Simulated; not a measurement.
# Neighbours in LuAs, shell by shell

LuAs in the cubic space group Fm3̄m, with a = 5.609 Å. The picture shows the structure after relaxing cell and atoms with PBEsol.

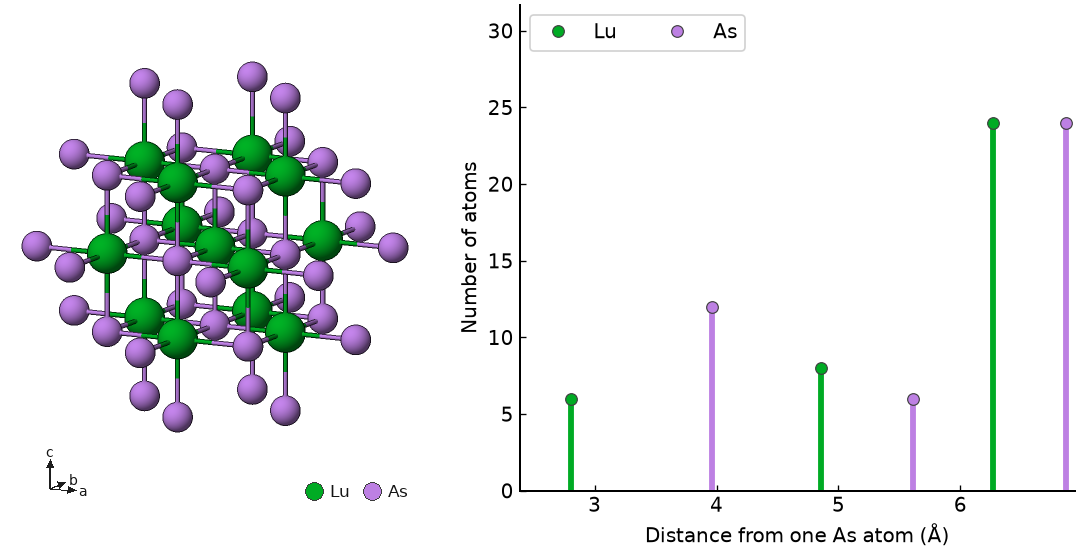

Counting outward from one As, the atoms come in shells: 6 Lu at 2.80 Å, 12 As at 3.97 Å, 8 Lu at 4.86 Å and 6 As at 5.61 Å. A pair distribution function has its peaks at these distances, each broadened by the atoms' motion. The nearest other As atoms lie 3.97 Å away, 1.41 times as far as the first shell.

| distance (Å) | element | atoms |
| --- | --- | --- |
| 2.805 | Lu | 6 |
| 3.966 | As | 12 |
| 4.858 | Lu | 8 |
| 5.609 | As | 6 |
| 6.272 | Lu | 24 |
| 6.870 | As | 24 |

Cost of the run (cell relaxation, PBEsol, LuAs, 2 atoms, k-mesh 12×12×12, cutoff 420 eV): 9.1 s of wall time on 4 threads of Arm Neoverse V1, shared host.
